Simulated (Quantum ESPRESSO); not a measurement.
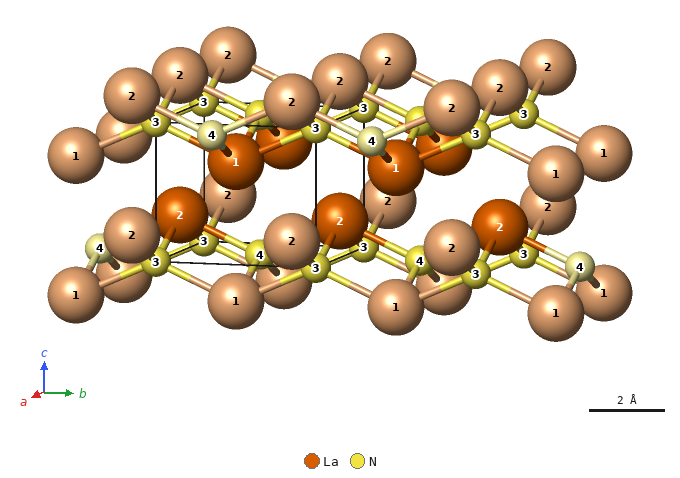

**Figure 1.** The input geometry (ball-and-stick view of the cell of the calculation, repeated 1 × 2 × 1, seen slightly off an axis; neighbours outside the cell are drawn fainter; atoms are numbered from 1 in the order of the input). Near neighbours in the crystal (not all of them lie inside the picture): La has 4 N at 2.44 Å; N has 4 La at 2.44 Å.

**Band-structure run of LaN (part 1 of 2)**

The run: band-structure run of LaN (4 atoms in the cell). Method and program: Kohn-Sham DFT of a periodic cell, r2SCAN, SG15 PBE 1.2, no spin polarisation (Quantum ESPRESSO 7.5).

The structure derives from a Materials Project entry.

**Input file**
```
&CONTROL
  calculation = 'scf'
  prefix = 'pwscf'
  outdir = './tmp'
  pseudo_dir = './pseudo'
  tprnfor = .true.
  tstress = .true.
  disk_io = 'low'
/
&SYSTEM
  ibrav = 0
  celldm(1) = 8
  nat = 4
  ntyp = 2
  ecutwfc = 88
  nbnd = 24
  input_dft = 'r2scan'
  occupations = 'smearing'
  smearing = 'fd'
  degauss = 0.00367493
  nosym = .true.
/
&ELECTRONS
  conv_thr = 1d-08
  electron_maxstep = 120
  mixing_beta = 0.5
/
ATOMIC_SPECIES
La   138.9055 La_ONCV_PBE-1.2.upf
N     14.0070 N_ONCV_PBE-1.2.upf
CELL_PARAMETERS alat
  1.0531644475940   0.0000000000000   0.0000000000000
  0.0000000000000   1.0531644475940   0.0000000000000
  0.0000000000000   0.0000000000000   0.8872521630302
ATOMIC_POSITIONS crystal
La     0.0000000000    0.5000000000    0.7385100000
La     0.5000000000    0.0000000000    0.2614900000
N      0.0000000000    0.0000000000    0.0000000000
N      0.5000000000    0.5000000000    0.0000000000
K_POINTS automatic
4 4 5 0 0 0
```

**File bands.in**
```
&CONTROL
  calculation = 'bands'
  prefix = 'pwscf'
  outdir = './tmp'
  pseudo_dir = './pseudo'
  disk_io = 'low'
  verbosity = 'high'
/
&SYSTEM
  ibrav = 0
  celldm(1) = 8
  nat = 4
  ntyp = 2
  ecutwfc = 88
  nbnd = 24
  input_dft = 'r2scan'
  occupations = 'smearing'
  smearing = 'fd'
  degauss = 0.00367493
  nosym = .true.
/
&ELECTRONS
  conv_thr = 1d-08
  electron_maxstep = 120
  mixing_beta = 0.5
  diago_full_acc = .true.
  startingwfc = 'random'
/
ATOMIC_SPECIES
La   138.9055 La_ONCV_PBE-1.2.upf
N     14.0070 N_ONCV_PBE-1.2.upf
CELL_PARAMETERS alat
  1.0531644475940   0.0000000000000   0.0000000000000
  0.0000000000000   1.0531644475940   0.0000000000000
  0.0000000000000   0.0000000000000   0.8872521630302
ATOMIC_POSITIONS crystal
La     0.0000000000    0.5000000000    0.7385100000
La     0.5000000000    0.0000000000    0.2614900000
N      0.0000000000    0.0000000000    0.0000000000
N      0.5000000000    0.5000000000    0.0000000000
K_POINTS crystal
60
 0.0000000000  0.0000000000  0.0000000000 1
 0.0000000000  0.1000000000  0.0000000000 1
 0.0000000000  0.2000000000  0.0000000000 1
 0.0000000000  0.3000000000  0.0000000000 1
 0.0000000000  0.4000000000  0.0000000000 1
 0.0000000000  0.5000000000  0.0000000000 1
 0.1000000000  0.5000000000  0.0000000000 1
 0.2000000000  0.5000000000  0.0000000000 1
 0.3000000000  0.5000000000  0.0000000000 1
 0.4000000000  0.5000000000  0.0000000000 1
 0.5000000000  0.5000000000  0.0000000000 1
 0.4285714286  0.4285714286  0.0000000000 1
 0.3571428571  0.3571428571  0.0000000000 1
 0.2857142857  0.2857142857  0.0000000000 1
 0.2142857143  0.2142857143  0.0000000000 1
 0.1428571429  0.1428571429  0.0000000000 1
 0.0714285714  0.0714285714  0.0000000000 1
 0.0000000000  0.0000000000  0.0000000000 1
 0.0000000000  0.0000000000  0.0833333333 1
 0.0000000000  0.0000000000  0.1666666667 1
 0.0000000000  0.0000000000  0.2500000000 1
 0.0000000000  0.0000000000  0.3333333333 1
 0.0000000000  0.0000000000  0.4166666667 1
 0.0000000000  0.0000000000  0.5000000000 1
 0.0000000000  0.1000000000  0.5000000000 1
 0.0000000000  0.2000000000  0.5000000000 1
 0.0000000000  0.3000000000  0.5000000000 1
 0.0000000000  0.4000000000  0.5000000000 1
 0.0000000000  0.5000000000  0.5000000000 1
 0.0833333333  0.5000000000  0.5000000000 1
 0.1666666667  0.5000000000  0.5000000000 1
 0.2500000000  0.5000000000  0.5000000000 1
 0.3333333333  0.5000000000  0.5000000000 1
 0.4166666667  0.5000000000  0.5000000000 1
 0.5000000000  0.5000000000  0.5000000000 1
 0.4444444444  0.4444444444  0.5000000000 1
 0.3888888889  0.3888888889  0.5000000000 1
 0.3333333333  0.3333333333  0.5000000000 1
 0.2777777778  0.2777777778  0.5000000000 1
 0.2222222222  0.2222222222  0.5000000000 1
 0.1666666667  0.1666666667  0.5000000000 1
 0.1111111111  0.1111111111  0.5000000000 1
 0.0555555556  0.0555555556  0.5000000000 1
 0.0000000000  0.0000000000  0.5000000000 1
 0.0000000000  0.5000000000  0.0000000000 1
 0.0000000000  0.5000000000  0.0714285714 1
 0.0000000000  0.5000000000  0.1428571429 1
 0.0000000000  0.5000000000  0.2142857143 1
 0.0000000000  0.5000000000  0.2857142857 1
 0.0000000000  0.5000000000  0.3571428571 1
 0.0000000000  0.5000000000  0.4285714286 1
 0.0000000000  0.5000000000  0.5000000000 1
 0.5000000000  0.5000000000  0.0000000000 1
 0.5000000000  0.5000000000  0.0714285714 1
 0.5000000000  0.5000000000  0.1428571429 1
 0.5000000000  0.5000000000  0.2142857143 1
 0.5000000000  0.5000000000  0.2857142857 1
 0.5000000000  0.5000000000  0.3571428571 1
 0.5000000000  0.5000000000  0.4285714286 1
 0.5000000000  0.5000000000  0.5000000000 1
```

Run on 4 threads of AMD EPYC (Zen 3), 200 GiB of memory available, shared host.

Launched with:
```bash
OMP_NUM_THREADS=1 mpirun -n 4 pw.x -nk 2 -in pw.in > pw.out
OMP_NUM_THREADS=1 mpirun -n 4 pw.x -nk 4 -in bands.in > bands.out
```

**The program's output**
```
This program is part of the open-source Quantum ESPRESSO suite
     for quantum simulation of materials; please cite
         "P. Giannozzi et al., J. Phys.:Condens. Matter 21 395502 (2009);
         "P. Giannozzi et al., J. Phys.:Condens. Matter 29 465901 (2017);
         "P. Giannozzi et al., J. Chem. Phys. 152 154105 (2020);
          URL
     in publications or presentations arising from this work. More details at

     IMPORTANT: XC functional enforced from input :
     Exchange-correlation= R2SCAN
                           (   0   0   0   0   0 497 498)
     Any further DFT definition will be discarded
     Please, verify this is what you really want

     K-points division:     npool     =       2
     Subspace diagonalization in iterative solution of the eigenvalue problem:
     a serial algorithm will be used

     --------------------
     sticks:   dense  smooth     PW     G-vecs:    dense   smooth      PW
     Min         996     996    284                28080    28080    4279
     Max         997     997    285                28083    28083    4280
     Sum        1993    1993    569                56163    56163    8559

     Using Slab Decomposition

     bravais-lattice index     =            0
     lattice parameter (alat)  =       8.0000  a.u.
     unit-cell volume          =     503.8594 (a.u.)^3
     number of atoms/cell      =            4
     number of atomic types    =            2
     number of electrons       =        32.00
     number of Kohn-Sham states=           24
     kinetic-energy cutoff     =      88.0000  Ry
     charge density cutoff     =     352.0000  Ry
     scf convergence threshold =      1.0E-08
     mixing beta               =       0.5000
     number of iterations used =            8  plain     mixing
     Exchange-correlation= R2SCAN
                           (   0   0   0   0   0 497 498)

     celldm(1)=   8.000000  celldm(2)=   0.000000  celldm(3)=   0.000000
     celldm(4)=   0.000000  celldm(5)=   0.000000  celldm(6)=   0.000000

     crystal axes: (cart. coord. in units of alat)
               a(1) = (   1.053164   0.000000   0.000000 )
               a(2) = (   0.000000   1.053164   0.000000 )
               a(3) = (   0.000000   0.000000   0.887252 )

     reciprocal axes: (cart. coord. in units 2 pi/alat)
               b(1) = (  0.949519  0.000000  0.000000 )
               b(2) = (  0.000000  0.949519  0.000000 )
               b(3) = (  0.000000  0.000000  1.127075 )

     PseudoPot. # 1 for La read from file:
     La_ONCV_PBE-1.2.upf
     Pseudo is Norm-conserving, Zval = 11.0
     Generated using ONCVPSP code by D. R. Hamann
     Using radial grid of  602 points,  8 beta functions with:
                l(1) =   0
                l(2) =   0
                l(3) =   1
                l(4) =   1
                l(5) =   2
                l(6) =   2
                l(7) =   3
                l(8) =   3

     PseudoPot. # 2 for N  read from file:
     N_ONCV_PBE-1.2.upf
     Pseudo is Norm-conserving, Zval =  5.0
     Generated using ONCVPSP code by D. R. Hamann
     Using radial grid of  602 points,  4 beta functions with:
                l(1) =   0
                l(2) =   0
                l(3) =   1
                l(4) =   1

     atomic species   valence    mass     pseudopotential
     La               11.00   138.90550     La( 1.00)
     N                 5.00    14.00700     N ( 1.00)

     No symmetry found

   Cartesian axes

     site n.     atom                  positions (alat units)
         1        La     tau(   1) = (   0.0000000   0.5265822   0.6552446  )
         2        La     tau(   2) = (   0.5265822   0.0000000   0.2320076  )
         3        N      tau(   3) = (   0.0000000   0.0000000   0.0000000  )
         4        N      tau(   4) = (   0.5265822   0.5265822   0.0000000  )

     number of k points=    42  Fermi-Dirac smearing, width (Ry)=  0.0037
                       cart. coord. in units 2pi/alat
        k(    1) = (   0.0000000   0.0000000   0.0000000), wk =   0.0250000
        k(    2) = (   0.0000000   0.0000000   0.2254151), wk =   0.0500000
        k(    3) = (   0.0000000   0.0000000   0.4508301), wk =   0.0500000
        k(    4) = (   0.0000000   0.2373798   0.0000000), wk =   0.0500000
        k(    5) = (   0.0000000   0.2373798   0.2254151), wk =   0.0500000
        k(    6) = (   0.0000000   0.2373798   0.4508301), wk =   0.0500000
        k(    7) = (   0.0000000   0.2373798  -0.4508301), wk =   0.0500000
        k(    8) = (   0.0000000   0.2373798  -0.2254151), wk =   0.0500000
        k(    9) = (   0.0000000  -0.4747597   0.0000000), wk =   0.0250000
        k(   10) = (   0.0000000  -0.4747597   0.2254151), wk =   0.0500000
        k(   11) = (   0.0000000  -0.4747597   0.4508301), wk =   0.0500000
        k(   12) = (   0.2373798   0.0000000   0.0000000), wk =   0.0500000
        k(   13) = (   0.2373798   0.0000000   0.2254151), wk =   0.0500000
        k(   14) = (   0.2373798   0.0000000   0.4508301), wk =   0.0500000
        k(   15) = (   0.2373798   0.0000000  -0.4508301), wk =   0.0500000
        k(   16) = (   0.2373798   0.0000000  -0.2254151), wk =   0.0500000
        k(   17) = (   0.2373798   0.2373798   0.0000000), wk =   0.0500000
        k(   18) = (   0.2373798   0.2373798   0.2254151), wk =   0.0500000
        k(   19) = (   0.2373798   0.2373798   0.4508301), wk =   0.0500000
        k(   20) = (   0.2373798   0.2373798  -0.4508301), wk =   0.0500000
        k(   21) = (   0.2373798   0.2373798  -0.2254151), wk =   0.0500000
        k(   22) = (   0.2373798  -0.4747597   0.0000000), wk =   0.0500000
        k(   23) = (   0.2373798  -0.4747597   0.2254151), wk =   0.0500000
        k(   24) = (   0.2373798  -0.4747597   0.4508301), wk =   0.0500000
        k(   25) = (   0.2373798  -0.4747597  -0.4508301), wk =   0.0500000
        k(   26) = (   0.2373798  -0.4747597  -0.2254151), wk =   0.0500000
        k(   27) = (   0.2373798  -0.2373798   0.0000000), wk =   0.0500000
        k(   28) = (   0.2373798  -0.2373798   0.2254151), wk =   0.0500000
        k(   29) = (   0.2373798  -0.2373798   0.4508301), wk =   0.0500000
        k(   30) = (   0.2373798  -0.2373798  -0.4508301), wk =   0.0500000
        k(   31) = (   0.2373798  -0.2373798  -0.2254151), wk =   0.0500000
        k(   32) = (  -0.4747597   0.0000000   0.0000000), wk =   0.0250000
        k(   33) = (  -0.4747597   0.0000000   0.2254151), wk =   0.0500000
        k(   34) = (  -0.4747597   0.0000000   0.4508301), wk =   0.0500000
        k(   35) = (  -0.4747597   0.2373798   0.0000000), wk =   0.0500000
        k(   36) = (  -0.4747597   0.2373798   0.2254151), wk =   0.0500000
        k(   37) = (  -0.4747597   0.2373798   0.4508301), wk =   0.0500000
        k(   38) = (  -0.4747597   0.2373798  -0.4508301), wk =   0.0500000
        k(   39) = (  -0.4747597   0.2373798  -0.2254151), wk =   0.0500000
        k(   40) = (  -0.4747597  -0.4747597   0.0000000), wk =   0.0250000
        k(   41) = (  -0.4747597  -0.4747597   0.2254151), wk =   0.0500000
        k(   42) = (  -0.4747597  -0.4747597   0.4508301), wk =   0.0500000

     Dense  grid:    56163 G-vectors     FFT dimensions: (  54,  54,  45)

     WARNING: libxc functional with ID  497 depends
      on external parameters: check the user_guide of
      QE if you need to modify them or to check their
      default values.

     WARNING: libxc functional with ID  498 depends
      on external parameters: check the user_guide of
      QE if you need to modify them or to check their
      default values.

     Initial potential from superposition of free atoms

     starting charge      31.3935, renormalised to      32.0000
     Starting wfcs are random

     Self-consistent Calculation

     iteration #  1     ecut=    88.00 Ry     beta= 0.50
     Davidson diagonalization with overlap
     ethr =  1.00E-02,  avg # of iterations =  9.8

     total energy              =    -167.29260047 Ry
     estimated scf accuracy    <      14.10395432 Ry

     iteration #  2     ecut=    88.00 Ry     beta= 0.50
     Davidson diagonalization with overlap
     ethr =  1.00E-02,  avg # of iterations =  2.0

     total energy              =    -167.61100265 Ry
     estimated scf accuracy    <       2.27389889 Ry

     iteration #  3     ecut=    88.00 Ry     beta= 0.50
     Davidson diagonalization with overlap
     ethr =  7.11E-03,  avg # of iterations =  2.0

     total energy              =    -167.93077609 Ry
     estimated scf accuracy    <       1.47406445 Ry

     iteration #  4     ecut=    88.00 Ry     beta= 0.50
     Davidson diagonalization with overlap
     ethr =  4.61E-03,  avg # of iterations =  1.0

     total energy              =    -167.97239304 Ry
     estimated scf accuracy    <       0.00867922 Ry

     iteration #  5     ecut=    88.00 Ry     beta= 0.50
     Davidson diagonalization with overlap
     c_bands:  2 eigenvalues not converged
     c_bands:  1 eigenvalues not converged
     c_bands:  1 eigenvalues not converged
     c_bands:  1 eigenvalues not converged
     c_bands:  1 eigenvalues not converged
     ethr =  2.71E-05,  avg # of iterations = 16.5

     total energy              =    -167.98386853 Ry
     estimated scf accuracy    <       0.00573628 Ry

     iteration #  6     ecut=    88.00 Ry     beta= 0.50
     Davidson diagonalization with overlap
     ethr =  1.79E-05,  avg # of iterations =  3.2

     total energy              =    -167.98329517 Ry
     estimated scf accuracy    <       0.00607455 Ry

     iteration #  7     ecut=    88.00 Ry     beta= 0.50
     Davidson diagonalization with overlap
     ethr =  1.79E-05,  avg # of iterations =  1.1

     total energy              =    -167.98358986 Ry
     estimated scf accuracy    <       0.00067281 Ry

     iteration #  8     ecut=    88.00 Ry     beta= 0.50
     Davidson diagonalization with overlap
     c_bands:  1 eigenvalues not converged
     c_bands:  1 eigenvalues not converged
     c_bands:  1 eigenvalues not converged
     ethr =  2.10E-06,  avg # of iterations = 14.1

     total energy              =    -167.98366844 Ry
     estimated scf accuracy    <       0.00018950 Ry

     iteration #  9     ecut=    88.00 Ry     beta= 0.50
     Davidson diagonalization with overlap
     c_bands:  2 eigenvalues not converged
     ethr =  5.92E-07,  avg # of iterations =  4.4

     total energy              =    -167.98368464 Ry
     estimated scf accuracy    <       0.00012974 Ry

     iteration # 10     ecut=    88.00 Ry     beta= 0.50
     Davidson diagonalization with overlap
     ethr =  4.05E-07,  avg # of iterations =  1.3

     total energy              =    -167.98369083 Ry
     estimated scf accuracy    <       0.00003952 Ry

     iteration # 11     ecut=    88.00 Ry     beta= 0.50
     Davidson diagonalization with overlap
     ethr =  1.24E-07,  avg # of iterations =  4.1

     total energy              =    -167.98369661 Ry
     estimated scf accuracy    <       0.00001355 Ry

     iteration # 12     ecut=    88.00 Ry     beta= 0.50
     Davidson diagonalization with overlap
     ethr =  4.23E-08,  avg # of iterations =  3.4

     total energy              =    -167.98369843 Ry
     estimated scf accuracy    <       0.00000803 Ry

     iteration # 13     ecut=    88.00 Ry     beta= 0.50
     Davidson diagonalization with overlap
     ethr =  2.51E-08,  avg # of iterations =  1.4

     total energy              =    -167.98369869 Ry
     estimated scf accuracy    <       0.00000287 Ry

     iteration # 14     ecut=    88.00 Ry     beta= 0.50
     Davidson diagonalization with overlap
     ethr =  8.98E-09,  avg # of iterations =  3.1

     total energy              =    -167.98369896 Ry
     estimated scf accuracy    <       0.00000027 Ry

     iteration # 15     ecut=    88.00 Ry     beta= 0.50
     Davidson diagonalization with overlap
     ethr =  8.42E-10,  avg # of iterations =  4.7
```

Cost: the r2SCAN band structure behind this (4 atoms in its input) took 11 min of wall time on 4 MPI ranks of AMD EPYC 7R43 (Zen 3). The machine was shared with other jobs, which can slow a run.
